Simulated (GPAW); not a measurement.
LiF (Griceite), treated twice.

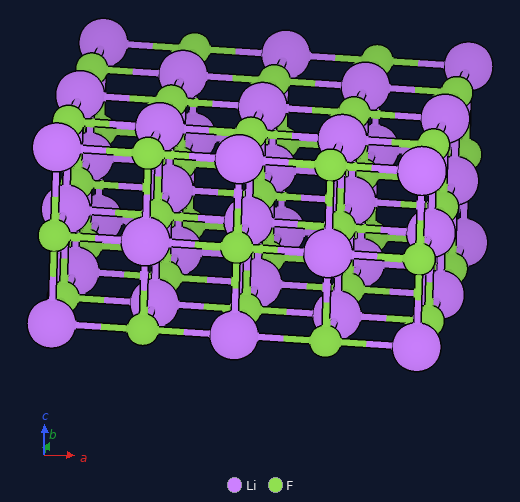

The structure (lithium purple, fluorine green). 2×2×1 conventional cells are drawn. Some periodic images of atoms are drawn too.

```xyz
2
Lattice="0.0000 2.0140 2.0140 2.0140 0.0000 2.0140 2.0140 2.0140 0.0000" Properties=species:S:1:pos:R:3 pbc="T T T"
Li    0.0000    0.0000    0.0000
F     2.0140    2.0140    2.0140
```

The cell and positions come from the Crystallography Open Database and are kept as given unless a step says otherwise.

The first (GPAW, G0W0 on PBE, PAW, 8×8×8 mesh, 85 bands, screening to 175 eV, Godby-Needs plasmon pole) moved the gap on the mesh from 9.07 eV to 13.30 eV.

Question: What gap does the second give (GPAW, G0W0 on PBE, PAW, 8×8×8 mesh, 85 bands, screening to 175 eV, multipole)?

12.94 eV, that is −0.36 eV from the first. The treatment of frequency matters here.

These stock PAW sets were not made for GW.

In the G0W0 run levels were corrected at 1 k point alone, so a gap called «on the mesh» is the least over those, and an edge elsewhere would be missed.

Measured cost of this study's runs, whether or not they are used above (GPAW, PBE, LiF, 2 atoms, k-mesh 8×8×8, cutoff 600 eV), all on 8 MPI ranks of Intel Xeon 6975P-C (Granite Rapids), shared host:

| run | bands | screening cutoff | frequencies | wall time |
| --- | --- | --- | --- | --- |
| states at fixed density | 95 | – | – | 4 s |
| G0W0 | 85 | 175 eV | plasmon pole | 61 s |
| G0W0 | 85 | 175 eV | – | 66 s |

Each time is that of one step. Some steps read the files of earlier runs, which need not all be listed here.

[Paths, hosts, dates, memory and timing lines, banners, echoed tables and standing remarks are left out of the program output.]

[Logs are printed without paths, hosts, clocks, repeated set-up lines and the standing remarks that a program may print on its own settings, such as how far it seeks lower states.]

[Runs of the session that timed out or met a known fault of the program may be left out.]

[Hosts, paths, dates, database ids (printed as entryN), source tags and the programs' standing remarks are cut or masked in the printed files.]
